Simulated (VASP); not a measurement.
# Electronic density of states of Ni₂Si

Ni₂Si in the hexagonal space group P6₃/mmc, a = 3.872 Å and c = 4.922 Å. Calculated in VASP with the r²SCAN functional (a plane-wave cutoff of 450 eV and 14 × 14 × 10 k-points). The cell was relaxed with r²SCAN. Zero is the Fermi level.

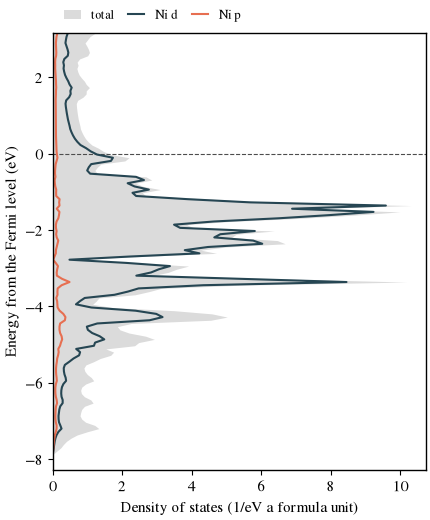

The density of states at the Fermi level is 1.6 per eV and formula unit; within 0.3 eV of it the states are mostly Ni d (about 75 %). From about −7.8 eV up to zero the filled states follow one another without a break and hold 22 electrons a formula unit; taken together they are mostly Ni d (about 75 %). The run's other 2 electrons a formula unit lie deeper. Shares are parts of the total, and like the curves by orbital they count only what lies inside spheres round the atoms.

The run (VASP, SCF and DOS, r2SCAN, spin-polarised, SiNi2, 6 atoms, k-mesh 14×14×10, cutoff 450 eV) took 11 min on 2 MPI ranks of Intel Xeon 6975P-C (Granite Rapids), shared host.
